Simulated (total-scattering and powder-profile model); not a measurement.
# How far must one measure? G(r) of K₂FeF₅ and the range of Q

K₂FeF₅ in the monoclinic space group C2/m, a = 13.092 Å, b = 5.731 Å, c = 7.311 Å and β = 118.2°. G(r) was computed from the structure for X-rays, with the data cut at Q = 8 and 30 Å⁻¹.

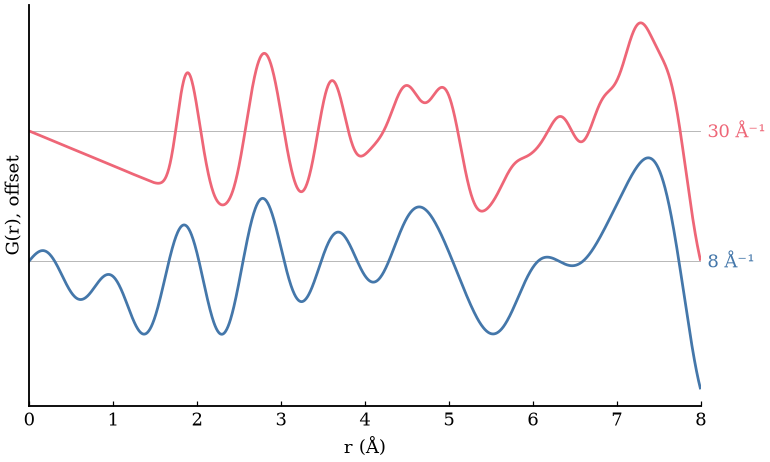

Two distances can be told apart only if they differ by about π/Q_max, which is 0.39 Å at 8 Å⁻¹ and 0.10 Å at 30 Å⁻¹. Thermal motion sets another limit: the pairs at the first distance alone give a peak about 0.24 Å wide, however far the data go. The cut also leaves ripples around every peak, with a period of about 2π/Q_max, 0.79 Å in the lowest curve. They are no distances, though they look like small peaks.
